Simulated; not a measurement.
# H_O in La2O3 (P-3m1), charge +1, part 2 of 2

Aim: the structure, spin and electronic states of H_O in La2O3 (P-3m1) with charge +1. The model is a cell of 90 host atoms with 1 O taken out and 1 H put in.

Plane-wave PAW DFT, PBE; relaxation and single points of a defect supercell at fixed charge in a uniform background.

So far: The starting structure; Relaxing the atoms, PBE.

**2. Relaxing the atoms, PBE (continued)**

Level of this step: plane-wave PAW DFT, PBE; relaxation of all atoms of a defect supercell at fixed charge in a uniform background; PAW set soft_1.

Step by step:

| step | energy less that of the first step (eV) | largest force component (eV/Å) |
| --- | --- | --- |
| 1 | 0.0000 | 1.6379 |
| 2 | -0.5305 | 1.6809 |
| 3 | -1.5469 | 0.2502 |
| 4 | -1.5938 | 0.1378 |
| 5 | -1.6309 | 0.0903 |
| 6 | -1.6407 | 0.1038 |
| 7 | -1.6268 | 0.1570 |
| 8 | -1.6467 | 0.0447 |
| 9 | -1.6484 | 0.0031 |
| 10 | -1.6484 | 0.0031 |

Relaxation step 7 was tried and not accepted.

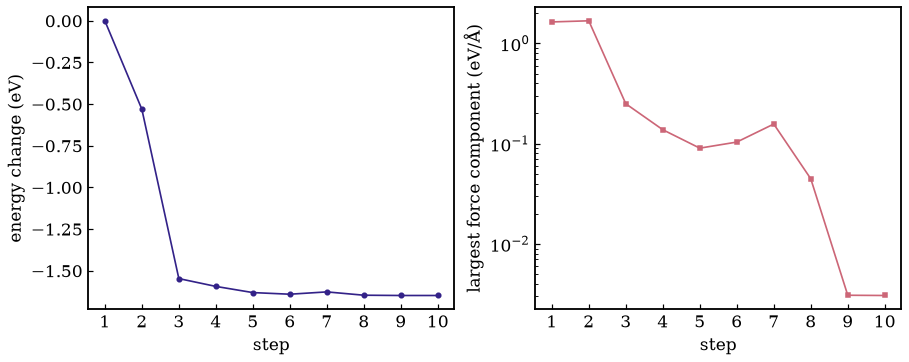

Energy and largest force along the relaxation.

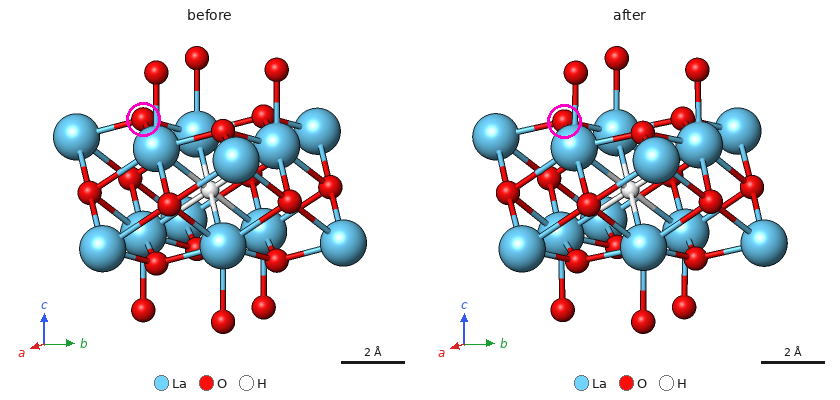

Before and after: the atoms that start within 5 Å of the centre. O48, which moves most, is ringed if it is among them.

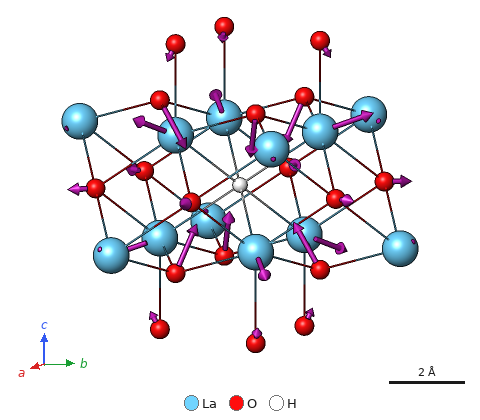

Displacements in the relaxation from the typed sites near the centre, exaggerated; the longest in the cell stands for 0.09 Å.

The atoms that moved most (Å, from the sites as typed, ahead of the random displacement):

```csv
atom,dx,dy,dz,length
O48,0.000,0.045,-0.078,0.090
O44,0.039,0.023,0.078,0.089
O58,0.039,-0.023,-0.076,0.089
O74,-0.039,0.022,0.076,0.088
O88,-0.039,-0.022,-0.075,0.088
O84,0.000,-0.045,0.075,0.088
La87,0.000,0.080,0.030,0.085
La77,0.069,-0.039,0.030,0.085
```

The largest force component ends at 0.0031 eV/Å, within the tolerance of 0.01 eV/Å. The energy fell by 1.65 eV, counted from the randomly displaced start.

Neighbours of H90 at the end:

```
atom  distance (Å)
La81         2.823
La87         2.824
La77         2.825
La51         2.825
La41         2.826
La47         2.826
 O88         3.075
 O84         3.075
 O74         3.076
 O58         3.076
 O48         3.076
 O44         3.077
```

**3. Levels and charges at this geometry**

This run also reports how far each state near the gap is spread.

File qp1.point/input.yaml:

```yaml
crystal:
  checkpoint: "../qp1.relax_smeared.run"
  host: checkpoint
total_charge: 1
basis:
  ecutwfc: 420
  xc_grid: 2
hamiltonian:
  xc: pbe
  pseudopotentials: { kind: paw, paw: { folder: soft_1 } }
kpoints:
  mp_grid: { grid: [1, 1, 1] }
scf:
  occupations: { method: fermi_dirac, width: 0.01 }
  max_iter: 60
output:
  forces: true
  eigenvalues: true
  charged_corrections:
    epsilon: [4.91, 4.91, 4.84]
    static_epsilon: [26.3, 26.3, 27.07]
    defect_position: [0.666667, 0.666667, 0.5]
  eigenstates: { localisation: true }
  populations: true
  band_densities: [{ bands: [v1, v1] }, { bands: [c1, c1] }]
  write_density: true
  write_potential: true
  volumetric_format: npy
checkpoint:
  read: "../qp1.relax_smeared.run"
  write: "../qp1.point.run"
  compress: false
  write_wavefunctions: false
  write_every: 100000
```

Started as:

```
dft run input.yaml --threads 4 --pin off --max-ram 11304MiB --backend cpu --events-out ev --progress --plain --runs-dir out
```

Numbers of over 12 decimals in the logs are rounded to 6 here.

Log:

```text
[...]
crystal.checkpoint: the structure is that of <dir>, a `relax` run, at its step 10: its result, under pbe at a charge of 1 e; 90 atoms read, 0 with a starting moment; crystal.structure_sha256 for this input is
La: projections on atomic orbitals take those of the free atom [Kr 4d10] 4f0 5s2 5p6 5d1 6s2, of charge +0.00 (hamiltonian.pseudopotentials.projection_atoms); the dataset's partial waves leave at most 1.9e-5 of an orbital's norm unspanned inside its sphere
[...]
Crystal: 90 atoms, lattice volume = 1497.829 Å³
Basis set: ecut = 420 eV, 29333 PW (Γ), exchange–correlation on 160×160×180 points (8 copies of the dense FFT grid, shifted against one another)
Bands: 447, of which v1, the nominal top of the filled ones, is band 357 counted from 1 (356 counted from 0)
Symmetry: 1 space group operations
[...]
k-points: 1
[...]
SCF iter   1: F=—  HF=-255283.554773 eV  |F-HF|=—  |Δ(HF+E_count)|=         —  Δρ=1.29e-6  dr2=1.51e-8  ethr=6.67e-12  ⟨swp⟩=5.0  Hψ=1148  notcnv=0
[...]
SCF iter   2: F=-255283.554774 eV  HF=-255283.554774 eV  |F-HF|=8.00e-9  |Δ(HF+E_count)|=   1.25e-8  Δρ=7.90e-7  dr2=6.60e-9  ethr=2.11e-12  ⟨swp⟩=7.0  Hψ=2240  notcnv=0
SCF 1 converged in 2 iterations: F = -255283.554774 eV  dr2 = 6.60e-9
[...]
SCF converged after 2 iterations
Free energy (F): -255283.554774 eV
[...]
Internal energy: -255283.554774 eV  (E = F + TS)
E sigma→0 (E₀):  -255283.554774 eV
Fermi energy:    11.286379 eV
[...]
--- Forces (eV/Å), atoms counted from 1 ---
  atom   1  La    -0.00157278    -0.00130496    -0.00066147
  atom   2  La    -0.00015736     0.00103475    -0.00058521
  [... 38 atoms left out ...]
  atom  41  La    -0.00032871     0.00112081    -0.00188222
  [... 2 atoms left out ...]
  atom  44  O      0.00055365     0.00009223     0.00124755
  [... 2 atoms left out ...]
  atom  47  La     0.00115289     0.00061026     0.00202974
  atom  48  O     -0.00002750    -0.00107006    -0.00061854
  [... 2 atoms left out ...]
  atom  51  La     0.00105730    -0.00034771    -0.00196544
  [... 6 atoms left out ...]
  atom  58  O     -0.00061497     0.00120894    -0.00239931
  [... 18 atoms left out ...]
  atom  77  La    -0.00161392     0.00137513     0.00248094
  [... 3 atoms left out ...]
  atom  81  La    -0.00021427    -0.00115031    -0.00160483
  [... 5 atoms left out ...]
  atom  87  La     0.00004624    -0.00215727     0.00306180
  [... 2 atoms left out ...]
  atom  90  H     -0.00146950    -0.00142252    -0.00012007
  max |Σ_I F_I| component: 1.48e-5 eV/Å
[...]
F Makov-Payne    = n/a  (the rows are of the electrons' constant alone; dft place-levels tells what screens the charge)
[...]
--- Band table (eV) ---
[...]
--- Löwdin populations: 90 sites ---
  site symbol       q [e]
     0     La     10.1290
     1     La     10.1277
  [... 38 atoms left out ...]
    40     La     10.1769
  [... 2 atoms left out ...]
    43      O      6.4954
  [... 2 atoms left out ...]
    46     La     10.1769
    47      O      6.4954
  [... 2 atoms left out ...]
    50     La     10.1769
  [... 6 atoms left out ...]
    57      O      6.4952
  [... 18 atoms left out ...]
    76     La     10.1769
  [... 3 atoms left out ...]
    80     La     10.1769
  [... 5 atoms left out ...]
    86     La     10.1768
  [... 2 atoms left out ...]
    89      H      1.2752
  spilling = 0.001998 (of n_electrons = 714.000000)
--- Band densities, each state counted as filled ---
  window                                       electrons  max residual (eV)  cut levels
  bands: [v1, v1]                               2.000000             3.3e-9           0
  bands: [c1, c1]                               2.000000             1.7e-5           0
```

Elapsed: 22 s, on 4 threads of Arm Neoverse V1, shared host; peak memory 2.1 GiB; 82 s of CPU time.

From eigenstates.tsv, first k-point; energies on the run's zero. The participation number counts the atoms that a state is spread over, of 90; bands count from 0.

```csv
spin,band,energy (eV),occupation,participation,largest share on,share
both,351,9.260,2.00,55.6,O9,0.03
both,352,9.261,2.00,56.7,O85,0.03
both,353,9.309,2.00,37.8,O75,0.04
both,354,9.314,2.00,30.5,O20,0.07
both,355,9.314,2.00,30.6,O40,0.07
both,356,9.389,2.00,37.5,H90,0.05
both,357,13.183,0.00,78.3,La41,0.02
both,358,13.235,0.00,76.7,La12,0.02
both,359,13.346,0.00,57.0,La57,0.04
both,360,13.346,0.00,57.0,La11,0.04
both,361,13.377,0.00,58.6,La2,0.03
```

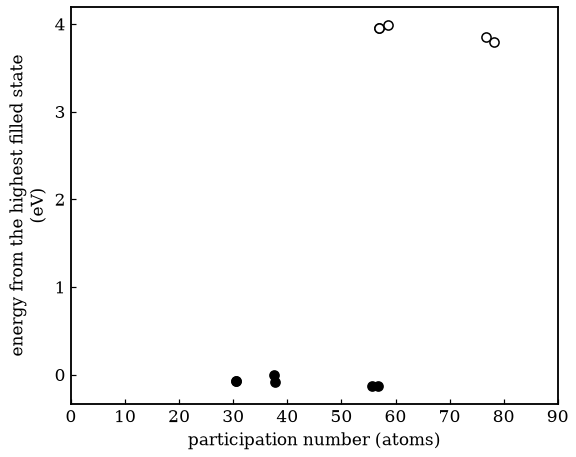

States next to the filling edge at the first k-point: energy against spread. Filled marks are occupied, open marks empty.

Under PBE at the zone centre alone, the highest filled state is spread over 37 of 90 atoms, and the lowest empty one, 3.79 eV above it, is spread over 78 of 90 atoms.

Löwdin populations of the atoms near the centre, and their excess over far atoms of the same element, which can also hold differences between inequivalent host sites (the log counts sites from 0):

```
atom  distance from the centre (Å)  electrons  excess
 H90                          0.00      1.275       -
La47                          2.82     10.177   0.049
La77                          2.82     10.177   0.049
La41                          2.82     10.177   0.049
La81                          2.82     10.177   0.049
La87                          2.82     10.177   0.049
La51                          2.83     10.177   0.049
 O48                          3.07      6.495  -0.058
```

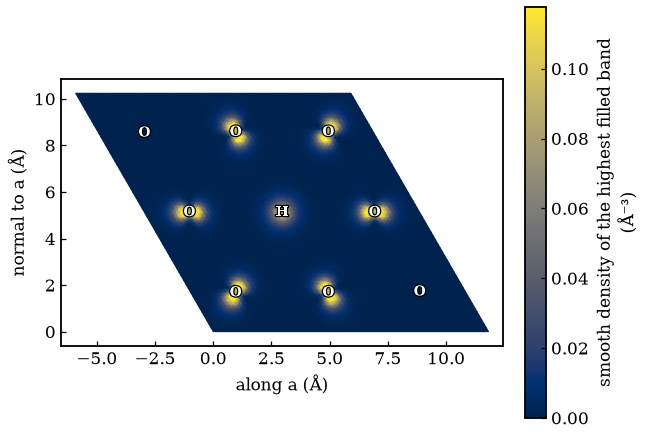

Smooth density of the highest filled band in the ab plane at fractional z = 0.500, through the centre, with atoms of O and H within 0.45 Å of it.

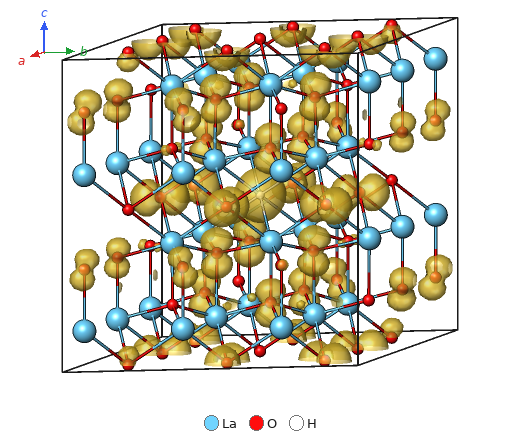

Surface of smooth density of the highest filled band = 0.0053 Å⁻³, which holds about 70 % of the integral of its size.

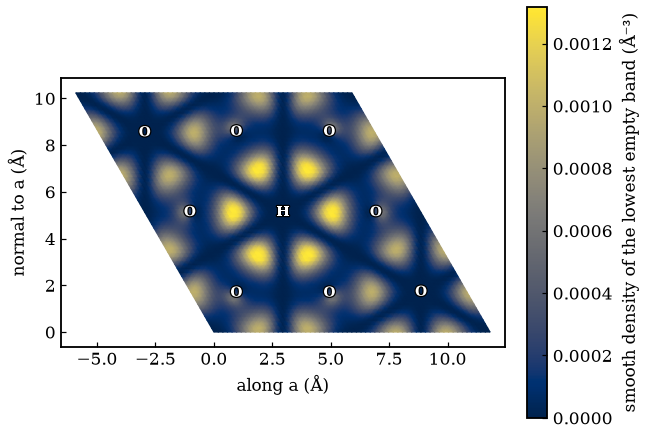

Smooth density of the lowest empty band in the ab plane at fractional z = 0.500, through the centre, with atoms of O and H within 0.45 Å of it.

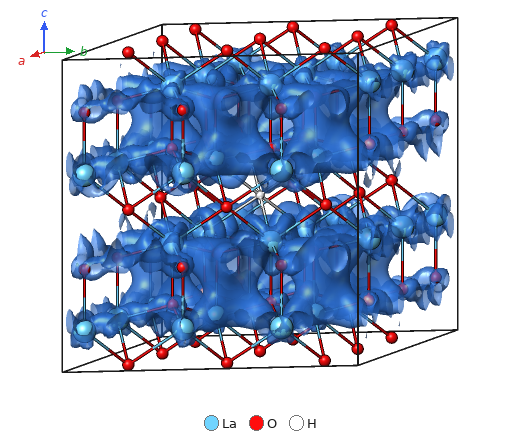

Surface of smooth density of the lowest empty band = 0.0025 Å⁻³, which holds about 70 % of the integral of its size.

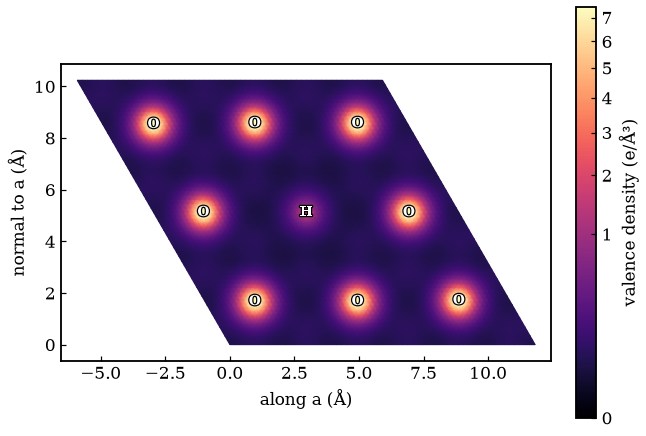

Valence density in the ab plane at fractional z = 0.500, through the centre, with atoms of O and H within 0.45 Å of it. It is the smooth field of the valence electrons, not physical close to the nuclei. The colour scale is stretched toward low values.

From the caveats of place-levels on the PBE run of this state at the zone centre alone, each cut to its opening words:

- charge +1: it parts from the run at its places by a charge that spreads by about 4.9 Å along one vector (1.8 Å or more is wide), by its potential at epsilon [4.91, 4.91, [...]
- charge +1: its only k-point is the zone centre, where a defect's energies can be off by tenths of an eV or more
- charge +1: its displacements don't fall off away from the defect: farther atoms stand 0.028 Å off the host's places

**4. Summary of results**

```json
{
 "charge": "+1",
 "total moment": "none, the run has no spin polarisation",
 "energy gained in the first finished relaxation of this state as set up": "1.65 eV, from the randomly displaced start",
 "largest displacement from the ideal sites": "0.09 Å",
 "neighbours of H90": "La 2.82, La 2.82, La 2.82, La 2.83, La 2.83, La 2.83 Å",
 "move of H90 off its site": "0.00 Å",
 "highest filled state at the first k-point": "spread over 37 of 90 atoms",
 "lowest empty state at the first k-point": "3.79 eV above it, spread over 78 of 90 atoms"
}
```

What this shows: At charge +1 the cell relaxes by 1.65 eV from its start (a figure that depends in part on that start) in its first finished relaxation; after the last one (PBE) atoms stand up to 0.09 Å from the ideal sites; at the first k-point the highest filled state is spread over 37 of 90 atoms and the lowest empty one lies 3.79 eV above it. place-levels (PBE) holds charge +1 at 0 μB, and puts (+1/−1) at 3.66 eV above the valence top, with a gap of 3.84 eV. The energy fell by 1.648 eV from the randomly displaced start; against the sites as typed, O48 ends farthest off, by 0.09 Å. Against a neutral run at the same places, place-levels reads the difference in charge as wide (4.95 Å where it is widest against the cell, wide from 1.77 Å); the carrier so read can be that of either run. Keep in mind: sampling at the zone centre alone can move energies of charged and open-shell states by tenths of an eV or more in cells of this size; PBE makes the gap too small and tends to spread out bound carriers; spin–orbit coupling, which can matter with heavy atoms, is left out.

[Logs are printed without paths, hosts, clocks, repeated set-up lines and the standing remarks that a program may print on its own settings, such as how far it seeks lower states.]

[Hosts, paths, dates, database ids (printed as entryN), source tags and the programs' standing remarks are cut or masked in the printed files.]

[A defect's name tells the site on which it was built; relaxed atoms can leave that site.]

[For some hosts the program warned that the k-mesh of the response run may be too coarse for force constants and the static dielectric constant; such warnings are not shown here.]
